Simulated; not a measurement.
Consider EuCuSeO, space group P4/nmm.

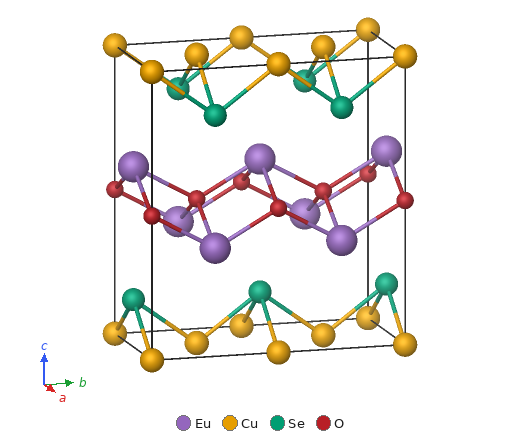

The structure (europium purple, copper orange, selenium teal, oxygen red). Some periodic images of atoms are drawn too.

```yaml
crystal:
  lattice:
    - [4.02216, 0.00000, 0.00000]
    - [0.00000, 8.04433, 0.00000]
    - [0.00000, 0.00000, 8.99274]
  atoms:
    - { symbol: Eu, position: [0.50000, 0.00000, 0.62499] }
    - { symbol: Eu, position: [0.50000, 0.50000, 0.62499] }
    - { symbol: Eu, position: [0.00000, 0.25000, 0.37501] }
    - { symbol: Eu, position: [0.00000, 0.75000, 0.37501] }
    - { symbol: Cu, position: [0.00000, 0.00000, 0.00000] }
    - { symbol: Cu, position: [0.00000, 0.50000, 0.00000] }
    - { symbol: Cu, position: [0.50000, 0.25000, 0.00000] }
    - { symbol: Cu, position: [0.50000, 0.75000, 0.00000] }
    - { symbol: Se, position: [0.50000, 0.00000, 0.16402] }
    - { symbol: Se, position: [0.50000, 0.50000, 0.16402] }
    - { symbol: Se, position: [0.00000, 0.25000, 0.83598] }
    - { symbol: Se, position: [0.00000, 0.75000, 0.83598] }
    - { symbol: O, position: [0.00000, 0.00000, 0.50000] }
    - { symbol: O, position: [0.00000, 0.50000, 0.50000] }
    - { symbol: O, position: [0.50000, 0.25000, 0.50000] }
    - { symbol: O, position: [0.50000, 0.75000, 0.50000] }
```

Method: LDA with U = 4.8 eV on Eu f and U = 4.8 eV on Cu d; plane-wave spin-polarised DFT, collinear, default PAW files, self-consistent single point. Run with cutoff 420 eV, 8×4×4 k-mesh, Fermi-Dirac occupations, smearing width 0.02 eV, search for lower states off, initial order antiferro q=(0,1/2,0) +-+-+--+, supercell matrix ([1, 0, 0], [0, 2, 0], [0, 0, 1]), start orbitals matrices of the lowest run so far, starting moments on Cu and Eu, summing to 0 μB. Functional: LDA with U = 4.8 eV on Eu f and U = 4.8 eV on Cu d. The cell is a computed entry of a database, at its computed volume; whether it is the phase that this substance takes at low temperature was not checked, so the results belong to this structure alone. The program's own search for lower states was off in the run that this rests on. This state has no gap, for one spin at least. Open f shells have many stationary orbital fillings and no spin–orbit coupling acts here, so the state need not be the lowest and spin-only moments miss the orbital part.

Predict the site moment.

Opposed moments of equal size cancel, so the cell has no net moment. Symmetry leaves 4 kinds of site among the 16 atoms, and equivalent atoms carry values of equal size. Of the site moment by atom, the largest in size is 6.11 μB, on Eu3.

Site moment by atom:

```csv
atom,site moment (μB)
Eu1,6.11
Eu2,-6.11
Eu3,6.11
Eu4,-6.11
Cu5,0.00
Cu6,0.00
Cu7,0.00
Cu8,0.00
Se9,0.00
Se10,0.00
Se11,0.00
Se12,0.00
O13,-0.04
O14,0.04
O15,-0.04
O16,0.04
```

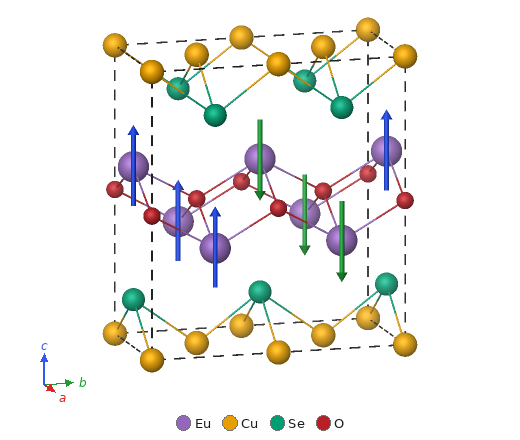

Site moment as arrows, the longest 6.11 μB. Up and down stand for the sign. Arrows give size and sign along the axis of quantisation, drawn up and down the page. The two directions have two colours.

Measured cost: 3.8 min on 4 threads of Arm Neoverse V2, shared host (SCF, LDA+U, spin-polarised, EuCuSeO, 16 atoms, k-mesh 8×4×4, cutoff 420 eV).

[Logs and program files are shortened in this print: banners, set-up blocks, solver, clock and traceback lines can be left out without a mark of their own.]

[Logs are printed without paths, hosts, clocks, repeated set-up lines and the standing remarks that a program may print on its own settings, such as how far it seeks lower states.]

[Hosts, paths, dates, database ids (printed as entryN), source tags and the programs' standing remarks are cut or masked in the printed files.]

[Where a cell is said to come from a database of computed structures, the database is the Materials Project.]
